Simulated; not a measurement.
# Al2O3 (R-3c): V_O, q = +1, part 2 of 2

Wanted: the geometry of V_O at charge +1 in Al2O3 (R-3c), and the states that it brings. We take a cell of 80 host atoms with 1 O taken out.

Plane-wave PAW DFT, r2SCAN and PBE; relaxation and single points of a defect supercell at fixed charge in a uniform background.

So far: Starting point; Relaxing the atoms, r2SCAN.

**2. Relaxing the atoms, r2SCAN (continued)**

Level of this step: plane-wave PAW DFT, r2SCAN; relaxation of all atoms of a defect supercell at fixed charge in a uniform background.

Relaxation path:

```tsv
step	energy less that of the first step (eV)	largest force component (eV/Å)
1	0.0000	2.9694
2	-1.7527	1.1170
3	-2.5867	0.0694
4	-2.5896	0.0103
```

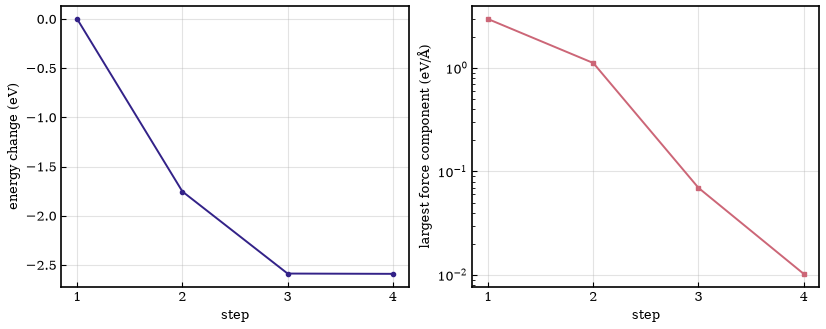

Energy and largest force along the relaxation.

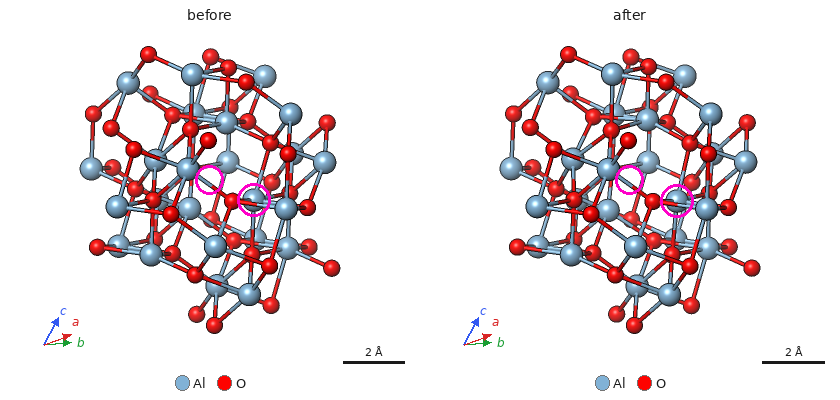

Before and after: the atoms that start within 5 Å of the centre. Al41, which moves most, is ringed if it is among them. A ring with no atom in it marks the empty centre.

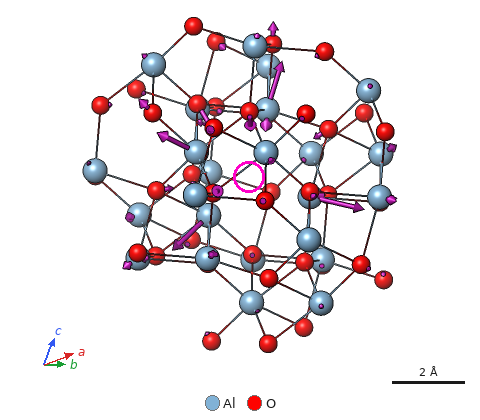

Displacements in the relaxation from the typed sites near the centre, exaggerated, the mean shift taken out; the longest in the cell stands for 0.11 Å. A ring marks the centre wherever it is empty.

The atoms that moved most (Å, from the sites as typed, ahead of the random displacement, the mean shift of all atoms taken out):

```tsv
atom	dx	dy	dz	length
Al41	0.038	0.086	0.066	0.114
Al2	-0.092	0.010	-0.065	0.113
Al53	0.046	-0.061	0.066	0.101
Al52	0.030	-0.071	-0.066	0.101
O79	-0.055	0.027	0.008	0.061
O16	0.004	0.060	-0.008	0.061
O56	0.020	0.028	-0.036	0.049
O45	-0.034	-0.003	0.035	0.049
```

The largest force component ends at 0.0103 eV/Å, within the tolerance of 0.02 eV/Å. The energy fell by 2.59 eV, counted from the randomly displaced start.

The atoms nearest to the centre after the run:

```tsv
atom	distance (Å)
Al2	1.967
Al41	1.972
Al52	2.066
Al53	2.072
O79	2.463
O16	2.464
O18	2.591
O57	2.597
```

**3. Single point on the relaxed structure**

This run also reports how far each state near the gap is spread, and the spin density at the nuclei.

qp1_M1.point/input.yaml

```yaml
crystal:
  checkpoint: "../qp1_M1.relax.run"
  host: checkpoint
total_charge: 1
basis:
  ecutwfc: 500
  xc_grid: 2
hamiltonian:
  xc: r2scan
kpoints:
  mp_grid: { grid: [1, 1, 1], shift: [0.25, 0.25, 0.25] }
magnetization:
  spin_polarized: true
  initial_magnetization: 1
  spin_locking: { lock_magnetization: hard }
scf:
  occupations: { method: fixed }
  max_iter: 100
output:
  forces: true
  eigenvalues: true
  charged_corrections:
    epsilon: [3.28, 3.28, 3.25]
    static_epsilon: [9.55, 9.55, 11.6]
    defect_position: [0.625, 0.278073, 0.471927]
  eigenstates: { localisation: true }
  populations: true
  efg: {}
checkpoint:
  read: "../qp1_M1.relax.run"
  write: "../qp1_M1.point.run"
  compress: false
  write_wavefunctions: false
  write_every: 100000
```

Launch:

```console
dft run input.yaml --threads 4 --pin off --max-ram 6594MiB --backend cpu --events-out ev --progress --plain --runs-dir out
```

Numbers of over 12 decimals in the logs are rounded to 6 here.

What it wrote:

```text
[...]
crystal.checkpoint: the structure is that of <dir>, a `relax` run, at its step 4: its result, under r2scan at a charge of 1 e; 79 atoms read, 0 with a starting moment; crystal.structure_sha256 for this input is
[...]
Crystal: 79 atoms, lattice volume = 679.597 Å³
Basis set: ecut = 500 eV, 17281 PW (Γ), exchange–correlation on 150×150×150 points (8 copies of the dense FFT grid, shifted against one another)
Bands: 268, of which v1, the nominal top of the filled ones, is band 189 counted from 1 (188 counted from 0)
Symmetry: 1 space group operations
[...]
k-points: 1
[...]
Stability of the state it starts from, as read at its close in the collinear treatment: not read, because the mixer in use, unlike msr1, does not test its closes by its own steps (another_mixer); its run was given moments
Starting moments: Σ|m| = 1 μB on 79 of 79 sites; this step starts from the density that it was given
[...]
SCF iter   1: F=—  HF=-44162.117278 eV  |F-HF|=—  |Δ(HF+E_count)|=         —  Δρ=8.88e-7 (↑8.88e-7 ↓8.87e-7)  dr2=7.80e-9  dr2_τ=3.21e-10  dr2_m=1.92e-12  M=1.000 μB ∫|m|=1.060 μB  β_m=1.20  ethr=6.57e-12  ⟨swp⟩=4.0  Hψ=1266  notcnv=0
[...]
SCF iter   2: F=-44162.117278 eV  HF=-44162.117278 eV  |F-HF|=3.64e-9  |Δ(HF+E_count)|=   2.94e-9  Δρ=6.52e-7 (↑6.52e-7 ↓6.52e-7)  dr2=4.48e-9  dr2_τ=1.74e-10  dr2_m=1.33e-13  M=1.000 μB ∫|m|=1.060 μB  ethr=2.07e-12  ⟨swp⟩=2.0  Hψ=808  notcnv=0
SCF 1 converged in 2 iterations: F = -44162.117278 eV  dr2 = 4.48e-9
[...]
this state was not tested for a lower state beside it, because the mixer in use, unlike msr1, does not test its closes by its own steps (another_mixer; see scf.mixing.algorithm and scf.lower_state_search)
SCF converged after 2 iterations
Magnetization: 1.0000 μB (189.0000 up, 188.0000 down)
Absolute magnetization: 1.0658 μB (∫|ρ↑−ρ↓|, with the PAW one-centre terms)
[...]
Per-site moments (μB) at R_I (Å): [(8.95858064601451e-5, 0.759424), (0.017609, 0.757816), (0.000136009, 0.763495), [... 76 left out ...]
Free energy (F): -44162.117278 eV
[...]
Internal energy: -44162.117278 eV  (E = F + TS)
E sigma→0 (E₀):  -44162.117278 eV
Fermi energy:    9.700423 (↑ 9.700423, ↓ 7.154215) eV
[...]
--- Forces (eV/Å), atoms counted from 1 ---
  atom   1  Al    -0.00351382     0.00025372    -0.00707027
  atom   2  Al    -0.01025010    -0.00273275    -0.01025416
  [... 13 atoms left out ...]
  atom  16  O     -0.00088039     0.00603057     0.00047820
  [... 1 atom left out ...]
  atom  18  O      0.00216633     0.00828910     0.00897310
  [... 22 atoms left out ...]
  atom  41  Al     0.00591575    -0.00424346     0.00589439
  [... 3 atoms left out ...]
  atom  45  O     -0.00672586    -0.00134825     0.00168155
  [... 6 atoms left out ...]
  atom  52  Al     0.00479230    -0.00296304     0.00174867
  atom  53  Al     0.00271617     0.00191898     0.00014565
  [... 2 atoms left out ...]
  atom  56  O      0.00090129     0.00210244    -0.00220252
  atom  57  O     -0.00593194     0.00162112    -0.00351796
  [... 21 atoms left out ...]
  atom  79  O     -0.00122010    -0.00081581    -0.00112991
  max |Σ_I F_I| component: 1.04e-3 eV/Å
--- PAW observables at the nuclei: V_zz in 10²¹ V/m², potentials from the cell's mean, atoms counted from 1 ---
  [... 2 lines on atoms farther from the defect left out ...]
  atom   2  Al V_zz =    +2.203966   η = 0.2879   by run symmetry: allowed
            electrostatic potential = -1230.629466 V   contact ρ = 10061.273533 e/Å³   contact ρ_s (e/Å³): all electrons +0.906418, valence +0.886657
  [... 26 lines on atoms farther from the defect left out ...]
  atom  16  O  V_zz =    -4.393509   η = 0.3772   by run symmetry: allowed
[...]
atom  18  O  V_zz =    -4.826376   η = 0.7136   by run symmetry: allowed
[...]
atom  41  Al V_zz =    +2.212120   η = 0.2863   by run symmetry: allowed
[...]
atom  45  O  V_zz =    -3.635701   η = 0.6449   by run symmetry: allowed
[...]
atom  52  Al V_zz =    +1.564490   η = 0.2409   by run symmetry: allowed
[...]
atom  53  Al V_zz =    +1.566316   η = 0.2475   by run symmetry: allowed
[...]
atom  56  O  V_zz =    -3.634650   η = 0.6465   by run symmetry: allowed
[...]
atom  57  O  V_zz =    -4.830672   η = 0.7118   by run symmetry: allowed
[...]
atom  79  O  V_zz =    -4.400482   η = 0.3765   by run symmetry: allowed
[...]
F Makov-Payne    = n/a  (the rows are of the electrons' constant alone; dft place-levels tells what screens the charge)
[...]
--- Band table (eV) ---
[...]
--- Löwdin populations: 79 sites ---
  site symbol       q [e]    m [muB]
     0     Al      1.6345     0.0015
     1     Al      1.7558     0.2106
  [... 13 atoms left out ...]
    15      O      6.8225     0.0293
  [... 1 atom left out ...]
    17      O      6.8220     0.0312
  [... 22 atoms left out ...]
    40     Al      1.7550     0.2093
  [... 3 atoms left out ...]
    44      O      6.8326     0.0157
  [... 6 atoms left out ...]
    51     Al      1.6924     0.1045
    52     Al      1.6921     0.1041
  [... 2 atoms left out ...]
    55      O      6.8326     0.0157
    56      O      6.8219     0.0311
  [... 21 atoms left out ...]
    78      O      6.8225     0.0293
  spilling = 0.008289 (of n_electrons = 377.000000)
```

Elapsed: 36 s, on 4 threads of Arm Neoverse V2, shared host; peak memory 2.6 GiB.

States next to the filling edge at the first k-point, on the run's own zero (eigenstates.tsv). The participation number counts the atoms that a state is spread over, of 79; bands count from 0.

```tsv
spin	band	energy (eV)	occupation	participation	largest share on	share
down	182	6.944	1.00	35.9	O17	0.06
down	183	6.953	1.00	34.7	O27	0.07
down	184	6.987	1.00	41.8	O19	0.04
down	185	7.000	1.00	33.6	O66	0.06
down	186	7.149	1.00	43.8	O39	0.04
down	187	7.154	1.00	46.9	O36	0.03
down	188	11.688	0.00	10.3	Al2	0.18
down	189	14.883	0.00	75.1	Al2	0.02
down	190	15.702	0.00	12.2	Al41	0.18
down	191	16.087	0.00	16.0	Al53	0.11
down	192	16.192	0.00	40.2	Al2	0.07
up	183	6.947	1.00	36.3	O27	0.07
up	184	6.980	1.00	40.7	O19	0.04
up	185	6.994	1.00	33.3	O66	0.06
up	186	7.144	1.00	43.1	O39	0.04
up	187	7.148	1.00	46.0	O36	0.03
up	188	9.700	1.00	9.9	Al2	0.19
up	189	14.637	0.00	19.3	Al41	0.14
up	190	14.991	0.00	29.0	Al41	0.11
up	191	15.419	0.00	11.6	Al52	0.14
up	192	15.937	0.00	29.8	Al53	0.07
up	193	16.530	0.00	53.6	Al53	0.06
```

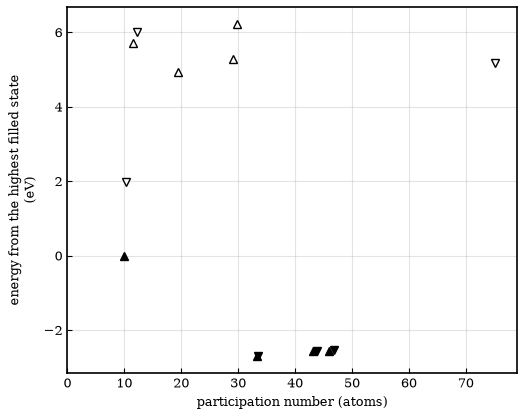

States next to the filling edge at the first k-point: energy against spread. Filled marks are occupied, open marks empty; triangles up and down are the spins.

Under r2SCAN at one point at (¼, ¼, ¼), the highest filled state is spin up, spread over 10 of 79 atoms, and the lowest empty one, 1.99 eV above it, is spin down, spread over 10 of 79 atoms.

Valence electrons by atom (Löwdin), nearest atoms first, with the excess over far atoms of the same element, which can also hold differences between inequivalent host sites (the log counts sites from 0):

```tsv
atom	distance from the centre (Å)	electrons	excess
Al2	1.97	1.756	0.118
Al41	1.97	1.755	0.117
Al52	2.07	1.692	0.055
Al53	2.07	1.692	0.055
O79	2.46	6.823	-0.011
O16	2.46	6.823	-0.011
O18	2.59	6.822	-0.011
O57	2.60	6.822	-0.011
```

The atoms' spheres hold 0.28 of the 1 μB, none over 0.03 μB.

Isotropic hyperfine couplings from the contact spin densities (Fermi contact term with core polarisation, no dipolar part), the largest:

```tsv
atom	isotope	distance from the centre (Å)	contact spin density (e/Å³)	A (MHz)
Al2	27Al	1.97	0.906	156.6
Al41	27Al	1.97	0.896	154.8
Al52	27Al	2.07	0.180	31.1
Al53	27Al	2.07	0.178	30.8
O18	17O	2.59	0.319	-28.6
O57	17O	2.60	0.317	-28.5
O16	17O	2.46	0.310	-27.9
O79	17O	2.46	0.310	-27.9
O47	17O	2.70	0.185	-16.6
O64	17O	2.71	0.185	-16.6
```

**4. Single point, PBE**

PBE on the same structure is run to see how far the result rests on the functional, though not on the errors that semilocal functionals share. This run also reports how far each state near the gap is spread, and the spin density at the nuclei.

qp1_M1.pbe/input.yaml, as its differences from qp1_M1.point/input.yaml of step 3:

```diff
@@ -5,6 +5,6 @@
 basis:
-  ecutwfc: 500
+  ecutwfc: 420
   xc_grid: 2
 hamiltonian:
-  xc: r2scan
+  xc: pbe
 kpoints:
@@ -16,3 +16,3 @@
 scf:
-  occupations: { method: fixed }
+  occupations: { method: fermi_dirac, width: 0.01 }
   max_iter: 100
@@ -29,4 +29,3 @@
 checkpoint:
-  read: "../qp1_M1.relax.run"
-  write: "../qp1_M1.point.run"
+  write: "../qp1_M1.pbe.run"
   compress: false
```

What it wrote:

```text
[...]
Crystal: 79 atoms, lattice volume = 679.597 Å³
Basis set: ecut = 420 eV, 13277 PW (Γ), exchange–correlation on 144×144×144 points (8 copies of the dense FFT grid, shifted against one another)
Bands: 268, of which v1, the nominal top of the filled ones, is band 189 counted from 1 (188 counted from 0)
Symmetry: 1 space group operations
[...]
k-points: 1
[...]
Starting moments: Σ|m| = 1 μB on 79 of 79 sites
[...]
SCF iter   1: F=—  HF=-44027.920361 eV  |F-HF|=—  |Δ(HF+E_count)|=         —  Δρ=6.75e-2 (↑6.64e-2 ↓6.75e-2)  dr2=1.16e2  dr2_m=7.96e-2  M=1.000 μB ∫|m|=1.009 μB  β_m=0.30  ethr=3.10e-3  ⟨swp⟩=6.0  Hψ=2254  notcnv=0  defer=116
[...]
atom  56  O  V_zz =    -3.671810   η = 0.6416   by run symmetry: allowed
[...]
atom  57  O  V_zz =    -4.782593   η = 0.6924   by run symmetry: allowed
[...]
atom  79  O  V_zz =    -4.362874   η = 0.3604   by run symmetry: allowed
[...]
--- Band table (eV) ---
[...]
--- Löwdin populations: 79 sites ---
  site symbol       q [e]    m [muB]
     0     Al      1.6948     0.0020
     1     Al      1.8092     0.2110
  [... 13 atoms left out ...]
    15      O      6.7853     0.0273
  [... 1 atom left out ...]
    17      O      6.7851     0.0297
  [... 22 atoms left out ...]
    40     Al      1.8084     0.2098
  [... 3 atoms left out ...]
    44      O      6.7949     0.0145
  [... 6 atoms left out ...]
    51     Al      1.7468     0.1068
    52     Al      1.7465     0.1065
  [... 2 atoms left out ...]
    55      O      6.7948     0.0145
    56      O      6.7850     0.0295
  [... 21 atoms left out ...]
    78      O      6.7853     0.0272
  spilling = 0.007933 (of n_electrons = 377.000000)
[key lines of the parts left out:]
SCF converged after 10 iterations
Magnetization: 1.0000 μB (189.0000 up, 188.0000 down)
Free energy (F): -43995.125268 eV
Fermi energy:    10.786217 (↑ 12.125098, ↓ 9.571417) eV
```

Run time: 40 s. Hardware: 4 threads; peak memory 2.1 GiB; 2.6 min of CPU time.

Reading the cycles: dr2 is the Hartree energy of the density residual (eV), the measure of convergence; HF is the Harris–Foulkes estimate of the energy, which meets the free energy F at convergence.

Under PBE at one point at (¼, ¼, ¼) the largest force component on this structure is 0.14 eV/Å, so it isn't at rest in these settings.

Under PBE at one point at (¼, ¼, ¼), the highest filled state is spin up, spread over 10 of 79 atoms, and the lowest empty one, 1.57 eV above it, is spin down, spread over 11 of 79 atoms.

The atoms' spheres hold 0.26 of the 1 μB, none over 0.03 μB.

Contact couplings A = (2/3) μ0 ge μB gN μN ρs / (2S h), for each element's most abundant magnetic isotope:

```tsv
atom	isotope	distance from the centre (Å)	contact spin density (e/Å³)	A (MHz)
Al2	27Al	1.97	0.906	156.5
Al41	27Al	1.97	0.896	154.8
Al52	27Al	2.07	0.210	36.3
Al53	27Al	2.07	0.209	36.1
O18	17O	2.59	0.293	-26.3
```

**5. A run that was set up wrongly**

The same state is set up once more, with less care.

qp1_M1.try0/input.yaml

```yaml
crystal:
  lattice:
    - [4.75873324, 2.74745592, 8.6631914]
    - [-4.75873324, 2.74745592, 8.6631914]
    - [0.0, -5.49491184, 8.6631914]
  atoms:
    - { symbol: Al, position: [0.32317147, 0.32334317, 0.32276849] }
    - { symbol: Al, position: [0.41446948, 0.43409493, 0.42235097] }
[... 13 atom lines left out ...]
    - { symbol: O, position: [0.47567971, 0.12829961, 0.77066815] }
[... 1 atom line left out ...]
    - { symbol: O, position: [0.3774601, 0.22283105, 0.52774581] }
[... 22 atom lines left out ...]
    - { symbol: Al, position: [0.83583822, 0.32818528, 0.3162458] }
[... 3 atom lines left out ...]
    - { symbol: O, position: [0.71949483, 0.03330057, 0.37684755] }
[... 1 atom line left out ...]
    - { symbol: O, position: [0.52827136, 0.37554821, 0.22426256] }
[... 4 atom lines left out ...]
    - { symbol: Al, position: [0.57042154, 0.06450388, 0.58018867] }
    - { symbol: Al, position: [0.67972032, 0.17024739, 0.68602027] }
[... 2 atom lines left out ...]
    - { symbol: O, position: [0.53071044, 0.3736041, 0.71714246] }
    - { symbol: O, position: [0.87268171, 0.22272607, 0.52759104] }
[... 6 atom lines left out ...]
    - { symbol: O, position: [0.72191662, 0.52617447, 0.37489493] }
[... 14 atom lines left out ...]
    - { symbol: O, position: [0.77446659, 0.97987099, 0.62213046] }
  host:
    repeats: [2, 2, 2]
    atoms:
      - { symbol: Al, position: [0.6480888, 0.6480888, 0.6480888] }
      - { symbol: Al, position: [0.8519112, 0.8519112, 0.8519112] }
      # ... 8 more atoms of the perfect host
total_charge: 1
basis:
  ecutwfc: 500
  xc_grid: 2
hamiltonian:
  xc: r2scan
  hubbard: { sites: [{ species: O, l: p, u_eff: 40.0 }] }
kpoints:
  mp_grid: { grid: [1, 1, 1], shift: [0.25, 0.25, 0.25] }
magnetization:
  spin_polarized: true
  initial_magnetization: 1
  spin_locking: { lock_magnetization: hard }
scf:
  occupations: { method: fixed }
  max_iter: 80
output:
  forces: true
  eigenvalues: true
  charged_corrections:
    epsilon: [3.28, 3.28, 3.25]
    static_epsilon: [9.55, 9.55, 11.6]
    defect_position: [0.625, 0.278073, 0.471927]
```

What it wrote:

```text
[...]
Al: projections on atomic orbitals take those of the free atom [Ne] 3s2 3p1, of charge +0.00 (hamiltonian.pseudopotentials.projection_atoms); the dataset's partial waves leave at most 3.3e-8 of an orbital's norm unspanned inside its sphere
O: projections on atomic orbitals take those of the free atom [He] 2s2 2p4, of charge +0.00 (hamiltonian.pseudopotentials.projection_atoms); the dataset's partial waves leave at most 1.9e-8 of an orbital's norm unspanned inside its sphere
[...]
Crystal: 79 atoms, lattice volume = 679.597 Å³
Basis set: ecut = 500 eV, 17281 PW (Γ), exchange–correlation on 150×150×150 points (8 copies of the dense FFT grid, shifted against one another)
Bands: 268, of which v1, the nominal top of the filled ones, is band 189 counted from 1 (188 counted from 0)
Symmetry: 1 space group operations
[...]
k-points: 1
[...]
Starting moments: Σ|m| = 1 μB on 79 of 79 sites
[...]
SCF iter   1: F=—  HF=-43395.714805 eV  |F-HF|=—  |Δ(HF+E_count)|=         —  Δρ=1.06e-1 (↑1.05e-1 ↓1.06e-1)  dr2=2.75e2  dr2_τ=8.12e0  dr2_m=9.29e-2  M=1.000 μB ∫|m|=1.227 μB  β_m=1.20  ethr=3.10e-3  ⟨swp⟩=5.0  Hψ=1823  notcnv=0  defer=154
[...]
SCF iter  13: F=-43691.521464 eV  HF=-43691.521464 eV  |F-HF|=9.47e-9  |Δ(HF+E_count)|=   8.55e-8  Δρ=1.19e-6 (↑1.16e-6 ↓1.19e-6)  dr2=2.46e-8  dr2_τ=6.85e-10  dr2_m=1.90e-10  M=1.000 μB ∫|m|=1.015 μB  ethr=2.65e-11  ⟨swp⟩=20.5  Hψ=3788  notcnv=0
SCF 1 converged in 13 iterations: F = -43691.521464 eV  dr2 = 2.46e-8
[...]
SCF converged after 13 iterations
Magnetization: 1.0000 μB (189.0000 up, 188.0000 down)
Absolute magnetization: 1.0174 μB (∫|ρ↑−ρ↓|, with the PAW one-centre terms)
[...]
Per-site moments (μB) at R_I (Å): [(-3.278568157942576e-5, 0.759424), (0.023490, 0.757816), (-1.0663642597293491e-5, 0.763495), [... 76 left out ...]
Free energy (F): -43691.521464 eV
[...]
Internal energy: -43691.521464 eV  (E = F + TS)
E sigma→0 (E₀):  -43691.521464 eV
Fermi energy:    6.549396 (↑ 6.549396, ↓ -6.545993) eV
[...]
--- Forces (eV/Å), atoms counted from 1 ---
  atom   1  Al    -0.01786713    -0.04936368    -1.15851946
  atom   2  Al    -1.58477217     0.00653811    -0.18413156
  [... 13 atoms left out ...]
  atom  16  O      0.06344623     0.43449775    -0.11490814
  [... 1 atom left out ...]
  atom  18  O      0.19222865     0.07706752     0.33104750
  [... 22 atoms left out ...]
  atom  41  Al     0.78419577     1.36265314     0.18046479
  [... 3 atoms left out ...]
  atom  45  O     -0.35655956    -0.23389435     0.23438997
  [... 6 atoms left out ...]
  atom  52  Al     0.45876001    -0.72938505    -1.33219072
  atom  53  Al     0.40576845    -0.75316235     1.33335252
  [... 2 atoms left out ...]
  atom  56  O      0.37917099     0.18889486    -0.23605531
  atom  57  O     -0.16020182    -0.12604428    -0.32494311
  [... 21 atoms left out ...]
  atom  79  O     -0.40687874     0.15717511     0.11477095
  max |Σ_I F_I| component: 4.43e-3 eV/Å
[...]
--- Band table (eV) ---
[...]
Occupation matrices written to <dir>
```

It took 59 s on 4 threads; peak memory 2.9 GiB.

The run finished. A setting was moved off its sound value on purpose, so it serves as a test and not as the result.

The fault put into the input: an enormous or negative U.

What was changed: hamiltonian.hubbard = {"sites": [{"species": "O", "l": "p", "u_eff": 40.0}]}.

From the caveats of place-levels on the r2SCAN run of this state at one point at (¼, ¼, ¼), each cut to its opening words:

- charge +1 (1 μB): how wide its charge is, is not read beside other atoms or cores, and a band state would take no correction
- charge +1 (1 μB): flagged: stability check not made

**6. Summary of results**

| Property | Result |
| --- | --- |
| charge | +1 |
| total moment | 1.00 μB, locked in the input |
| energy gained in the first finished relaxation of this state as set up | 2.59 eV, from the randomly displaced start |
| largest displacement from the ideal sites (r2SCAN) | 0.11 Å |
| atoms nearest to the centre (r2SCAN) | Al 1.97, Al 1.97, Al 2.07, Al 2.07, O 2.46, O 2.46 Å |
| correction by place-levels, image charge and alignment (r2SCAN) | 0.10 eV |
| highest filled state at the first k-point (r2SCAN, one point at (¼, ¼, ¼)) | spin up, spread over 10 of 79 atoms |
| lowest empty state at the first k-point (r2SCAN, one point at (¼, ¼, ¼)) | 1.99 eV above it, spin down, spread over 10 of 79 atoms |
| largest contact hyperfine coupling (r2SCAN, one point at (¼, ¼, ¼)) | 157 MHz (27Al, Al2) |
| highest filled state at the first k-point (PBE, one point at (¼, ¼, ¼)) | spin up, spread over 10 of 79 atoms |
| lowest empty state at the first k-point (PBE, one point at (¼, ¼, ¼)) | 1.57 eV above it, spin down, spread over 11 of 79 atoms |
| largest contact hyperfine coupling (PBE, one point at (¼, ¼, ¼)) | 156 MHz (27Al, Al2) |

At charge +1 the cell relaxes by 2.59 eV from its start (a figure that depends in part on that start) in its first finished relaxation; after the last one (r2SCAN) atoms stand up to 0.11 Å from the ideal sites; at the first k-point (r2SCAN, one point at (¼, ¼, ¼)) the highest filled state is spread over 10 of 79 atoms and the lowest empty one lies 1.99 eV above it. place-levels (r2SCAN) holds charge +1 at 1 μB, and puts (+2/+1) at 2.54 eV and (+1/0) at 3.26 eV above the valence top, with a gap of 7.14 eV. The energy fell by 2.590 eV from the randomly displaced start; against the sites as typed, Al41 ends farthest off, by 0.11 Å, once the mean shift is taken out. Limits (r2SCAN results): one k-point off the zone centre stands for the whole zone; r2SCAN makes the gap too small and tends to spread out bound carriers.

[Logs are printed without paths, hosts, clocks, repeated set-up lines and the standing remarks that a program may print on its own settings, such as how far it seeks lower states.]

[Hosts, paths, dates, database ids (printed as entryN), source tags and the programs' standing remarks are cut or masked in the printed files.]

[A defect's name tells the site on which it was built; relaxed atoms can leave that site.]

[For some hosts the program warned that the k-mesh of the response run may be too coarse for force constants and the static dielectric constant; such warnings are not shown here.]
